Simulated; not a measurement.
# AlN and GaN: how the bands change down the column

AlN and GaN in one structure type (P6₃mc), both from a PBE calculation by the program. They differ in one element alone, Al and Ga, which stand in one column of the periodic table. Each panel has its zero at its own valence-band top.

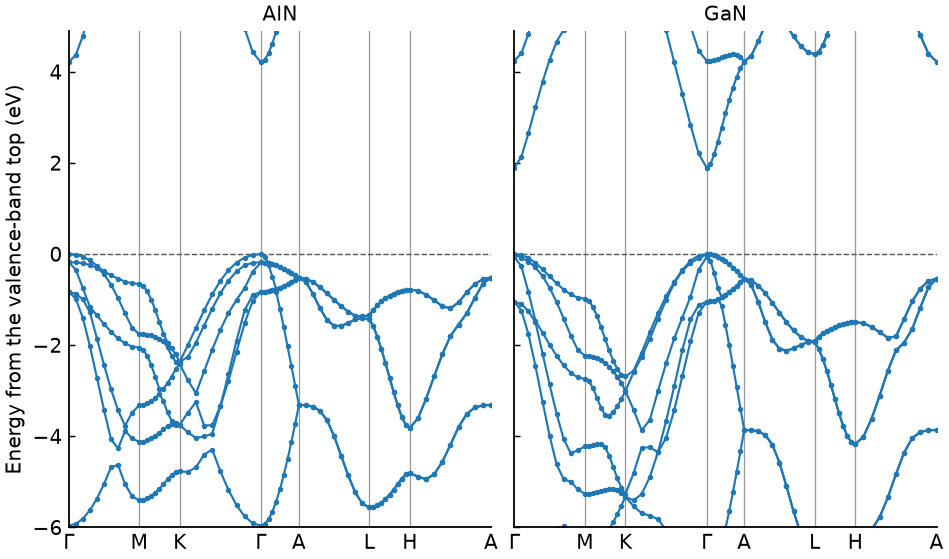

| compound | a (Å) | gap on the path (eV) | kind | valence top | conduction bottom |
| --- | --- | --- | --- | --- | --- |
| AlN | 3.11 | 4.21 | direct | Γ | Γ |
| GaN | 3.19 | 1.89 | direct | Γ | Γ |

From AlN to GaN the gap falls, from 4.21 to 1.89 eV. Both gaps are direct on this path.

Wall times of the underlying runs (SCF and bands, PBE, 4 atoms, cutoff 420 eV), all on 1 × NVIDIA H100 80GB HBM3 (shared by up to 6 runs) with 3 threads of AMD EPYC 7R13 (Zen 3), shared host:

| formula | k-mesh | wall time |
| --- | --- | --- |
| AlN | 12×12×6 | 7.8 s |
| GaN | 12×12×4 | 7.5 s |
